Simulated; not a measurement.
# Run report: AlNi, phonon calculation

The run: phonon calculation of AlNi (2 atoms in the cell). Method and program: DFT PBE, scalar-relativistic, plane waves, PAW, no spin polarisation.

The structure derives from a Materials Project entry. Some settings of this run were made unusual or wrong on purpose. Figures and captions count atoms from 1; the log counts them from 0 in places.

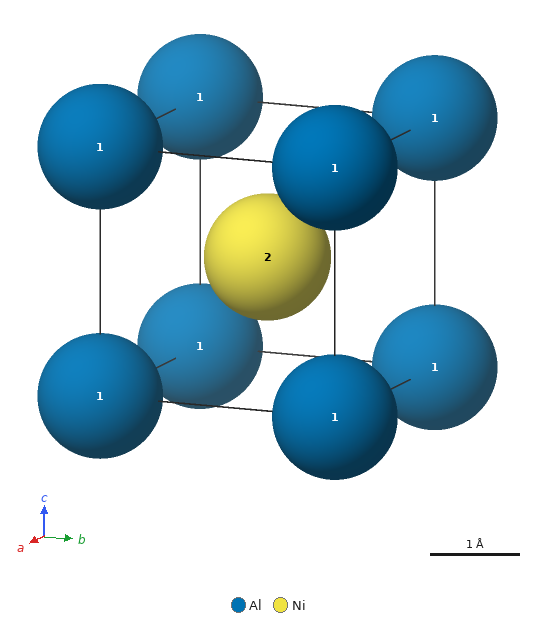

The structure (spheres-only view of the cell of the calculation, seen slightly off an axis; atoms are numbered from 1 in the order of the input).

### Input file
```yaml
crystal:
  lattice:
    - [2.0460877279, -2.0460877279, 0.0]
    - [2.0460877279, 2.0460877279, 0.0]
    - [0.0, 0.0, 2.8954166572]
  atoms:
    - { symbol: Al, position: [0.0, 0.0, 0.0] }
    - { symbol: Ni, position: [0.5, 0.5, 0.5] }
basis:
  ecutwfc: 420
kpoints:
  mp_grid: { grid: [16, 16, 14] }
hamiltonian:
  xc: pbe
scf:
  occupations: { method: fermi_dirac, width: 0.15 }
  max_iter: 60
  convergence: { dr2_threshold: 0.01 }
output:
  eigenvalues: true
phonons:
  method: dfpt
```

Command:
```bash
dft run input.yaml --threads 1 --pin off --max-ram 3072MiB --backend cpu --events-out ev --progress --plain --runs-dir out
```

### Output
```
zone centre: on kpoints.mp_grid the ground state, and the responses unless they are solved on pairs of k-points, stand on 584 of the mesh's 3584 k-points, reduced under 8 symmetry operations, with k and −k counted as one. Each operation leaves every solved displacement unchanged or reverses it
Engine: dft, x86_64-unknown-linux-gnu
Pseudopotentials: kind: paw
Pseudopotential: Al, paw, valence charge 3, recommended cutoff 420 eV (normal), Al.paw
Pseudopotential: Ni, paw, valence charge 18, recommended cutoff 420 eV (normal), Ni.paw
Functional definition: PBE
  parameter kappa = 0.804
  parameter beta = 0.06672455060314922
  exchange = pbe_x(kappa = kappa, mu = beta*pi^2/3)
  correlation = pbe_c(beta = beta)
Crystal: 2 atoms, lattice volume = 24.243 Å³
Basis set: ecut = 420 eV, 461 PW (Γ), exchange–correlation on 40×40×40 points (8 copies of the dense FFT grid, shifted against one another)
Bands: 15, of which v1, the nominal top of the filled ones, is band 11 counted from 1 (10 counted from 0)
Symmetry: 16 space group operations
k-points: 584 of 3584 (irreducible under 8 space group operations)
Non-local potential: Al, projectors of the file, l = 0: 2, l = 1: 2, l = 2: 1
Non-local potential: Ni, projectors of the file, l = 0: 3, l = 1: 2, l = 2: 3, l = 3: 1
PAW form: soft (Blöchl's): semilocal exchange-correlation on the pseudo side does not see the compensation charge
PAW one-centre angular grid: Al, 110 points (default); XC on 64 Gauss nodes
PAW one-centre angular grid: Ni, 590 points (default); XC on 64 Gauss nodes
Initial density: superposition of atomic densities (neutral atoms: chi_scale 0, normalization atom), corrected by the library's trained network
Initial wavefunctions: pseudopotential atomic-orbital guess
Functional: x = pbe(κ = 0.804, μ = 0.2195149727645171), c = pbe(β = 0.06672455060314922)
SCF iter   1: F=—  HF=-6378.562556 eV  |F-HF|=—  |Δ(HF+E_count)|=         —  Δρ=3.20e-3  dr2=1.71e-3  ethr=1.77e-3  ⟨swp⟩=4.5  Hψ=39377  notcnv=0
preconditioner: auto → none  [metal: Δε(μ)=0.004 eV  Ē_g=9.539 eV  σ=0.150 eV  W_gap=0.01  n_scr=6 (ndim 8)  ℏωp=27.2 eV  f_vac=0.000  D(μ)=0.87/eV (n_scr^D=6)  sad-step TF]
SCF iter   2: F=—  HF=-6378.562522 eV  |F-HF|=—  |Δ(HF+E_count)|=   3.46e-5  Δρ=1.91e-3  dr2=7.16e-4  ethr=8.14e-6  ⟨swp⟩=1.7  Hψ=14694  notcnv=0
SCF iter   3: F=—  HF=-6378.562457 eV  |F-HF|=—  |Δ(HF+E_count)|=   6.48e-5  Δρ=1.76e-4  dr2=5.49e-6  ethr=3.41e-6  ⟨swp⟩=1.0  Hψ=8761  notcnv=0
iter 4 did not close the SCF: its close was put off for the readings that it lacked (scf_convergence_deferred on its scf_iter line)
SCF iter   4: F=-6378.562457 eV  HF=-6378.562457 eV  |F-HF|=2.37e-7  |Δ(HF+E_count)|=   2.44e-7  Δρ=6.08e-5  dr2=3.64e-7  ethr=2.61e-8  ⟨swp⟩=2.2  Hψ=13004  notcnv=0
iter 5 did not close the SCF: its close was put off for the readings that it lacked (scf_convergence_deferred on its scf_iter line)
SCF iter   5: F=-6378.562457 eV  HF=-6378.562457 eV  |F-HF|=5.23e-9  |Δ(HF+E_count)|=   1.52e-8  Δρ=9.10e-6  dr2=6.07e-9  ethr=1.73e-9  ⟨swp⟩=2.3  Hψ=13090  notcnv=0
SCF iter   6: F=-6378.562457 eV  HF=-6378.562457 eV  |F-HF|=3.00e-10  |Δ(HF+E_count)|=  6.66e-10  Δρ=2.21e-6  dr2=3.66e-10  ethr=2.89e-11  ⟨swp⟩=4.9  Hψ=45921  notcnv=0
SCF 1 converged in 6 iterations: F = -6378.562457 eV  dr2 = 3.66e-10
  greatest PAW one-centre occupation: 1.001 electrons in one spin orbital (limit 2), on the Ni atom at site 1 (counted from 0), in its partial waves of l = 1
DFPT response loops at Γ: preconditioner auto → Kerker (q_TF=auto, 2.664 Å⁻¹) (partly filled bands, converged f_vac=0.000); β = 1.00, the filter's whole step (`scf.mixing.beta` (0.50) is not read by the response loops under this deck's `scf.mixing.preconditioner`; to damp them name `kerker` or `kerker_dos`, under which they read `scf.mixing.beta`, and type it under 1.00, their step now; both keys bind the ground state too); Broyden in place of MSR1
SCF converged after 6 iterations
Free energy (F): -6378.562457 eV
Harris-Foulkes:  -6378.562457 eV  (|F-HF|=3.00e-10)
Internal energy: -6378.497670 eV  (E = F + TS)
E sigma→0 (E₀):  -6378.530064 eV
Entropy (-TS):   -0.064787 eV (-32.394 meV/atom)
Fermi energy:    13.772373 eV
--- Per-component energies (eV) ---
  E_band       = -340.529205
  E_kinetic    = 310.482173
  E_local      = -4465.508016  (includes V_loc(G=0)·N_el)
  E_nonlocal   = 647.699363
  E_hartree    = 1921.051297
  E_xc         = -126.051518
  E_vxc        = -140.329261  (∫ρ·V_xc dr)
  E_paw        = -2100.321178  (= ΣΔE_a)
  E_vpaw       = -534.978046  (= ΣTr[D̂ρ^β])
  E_aug_tail   = 0.000492  (compensation charges beyond the density's cutoff)
  E_ewald      = -2565.850281
  E_smearing   = -0.064787  (= −TS)
  E_closure    = -0.000000  (closes the sum)
  Σ components = -6378.562457   (vs F -6378.562457, Δ=0.00e0)
--- Band table (eV; the first three rows and the last of 584) ---
  k-point 0: bands = ["-89.5444", "-49.9461", "-49.9461", "-49.9456", "2.6885", "10.5706", "10.5706", "12.2342", "12.2342", "12.2355", "19.1584", "19.1806", "19.1806", "21.7887", "21.7935"]
  k-point 1: bands = ["-89.5444", "-49.9466", "-49.9460", "-49.9460", "2.7816", "10.5630", "10.5924", "12.1939", "12.1939", "12.2398", "18.1940", "19.3034", "19.3034", "21.7994", "22.6537"]
  k-point 2: bands = ["-89.5442", "-49.9496", "-49.9458", "-49.9458", "3.0593", "10.5158", "10.6540", "12.0850", "12.0850", "12.2518", "16.6126", "19.6606", "19.6606", "21.8168", "23.8860"]
  k-point 583: bands = ["-89.5406", "-49.9638", "-49.9638", "-49.9631", "9.7061", "9.7064", "9.7064", "12.7832", "12.7842", "15.7226", "15.7236", "15.7236", "17.3189", "18.1428", "18.1428"]
--- Phonons (Γ-DFPT): 4 representative perturbations + reference, on 584 of 3584 k-points (Σ response iterations 10) ---
  k mesh reduced under 8 symmetry operations, with k and −k counted as one. Each operation leaves every solved displacement unchanged or reverses it
  ASR residual: 1.343e-3 → 0.000e0 eV/Å²; symmetrization residual: 2.810e-8 eV/Å²
  ASR residual per site (eV/Å²): 5.84e-4 1.34e-3
  Γ frequencies (cm⁻¹): 0.00 0.00 0.00 288.46 288.46 288.53
  non-analytic LO–TO correction: not included (Born effective charges unavailable; polar crystals: no LO–TO splitting at Γ)
```

### Outcome

```csv
quantity,value
outcome,converged
space group (tolerance 0.01 Å),Pm-3m (221)
electrons treated,21
free energy,−6378.5625 eV
Fermi energy,13.772 eV
gap on the k-point mesh,none (metallic)
hardware,"1 thread of Intel Xeon @ 2.50GHz (Skylake/Cascade Lake), 189 GiB of memory available, shared host"
wall time,2.4 min
peak memory,0.92 GiB
```

### What went wrong

Some settings of this run were drawn to be unusual or wrong. It converged; results that depend on the unusual settings are not reference values. Results for this metal are sensitive to the k-point mesh.
